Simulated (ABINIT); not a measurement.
# Electron bands of ZrSe₂

ZrSe₂ (space group P3̄m1, No. 164), with a = 3.766 Å and c = 6.150 Å. These bands were computed with PBE in ABINIT (a plane-wave cutoff of 1061 eV). Dots are the computed points. Zero is the top of the valence band.

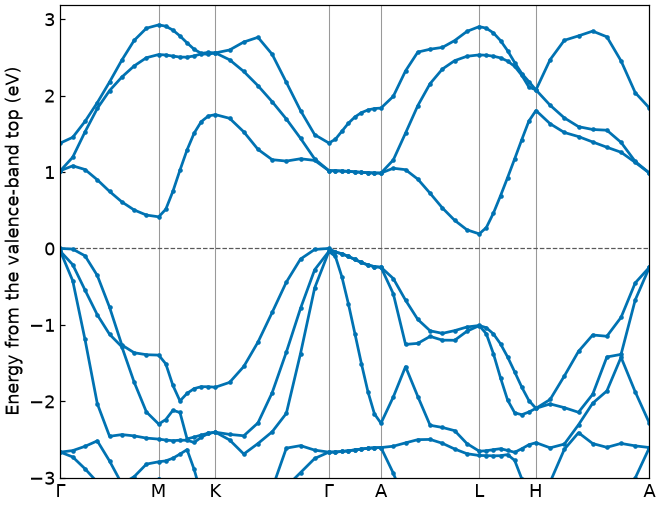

Along this path the valence-band top lies at Γ and the conduction-band bottom at L. The gap between them is 0.19 eV and indirect; the smallest vertical gap is 1.02 eV, at Γ. PBE as a rule gives too small a gap, so the measured one is probably larger. The run leaves out spin–orbit coupling, which splits some of these bands by up to a few tenths of an eV.

| point | highest filled (eV) | lowest empty (eV) | difference (eV) |
| --- | --- | --- | --- |
| Γ | 0.00 | 1.02 | 1.02 |
| M | −1.40 | 0.41 | 1.81 |
| K | −1.82 | 1.75 | 3.57 |
| A | −0.25 | 0.99 | 1.23 |
| L | −1.01 | 0.19 | 1.20 |
| H | −2.09 | 1.80 | 3.90 |

Measured cost of this study's runs, whether or not they are used above (ABINIT, PBE, ZrSe2, 3 atoms, cutoff 39 Ha), all on 4 MPI ranks of Arm Neoverse V1, shared host:

| run | k-mesh | wall time |
| --- | --- | --- |
| SCF | 6×6×4 | 54 s |
| bands | – | 79 s |

Each time is that of one step. Some steps read the files of earlier runs, which need not all be listed here.
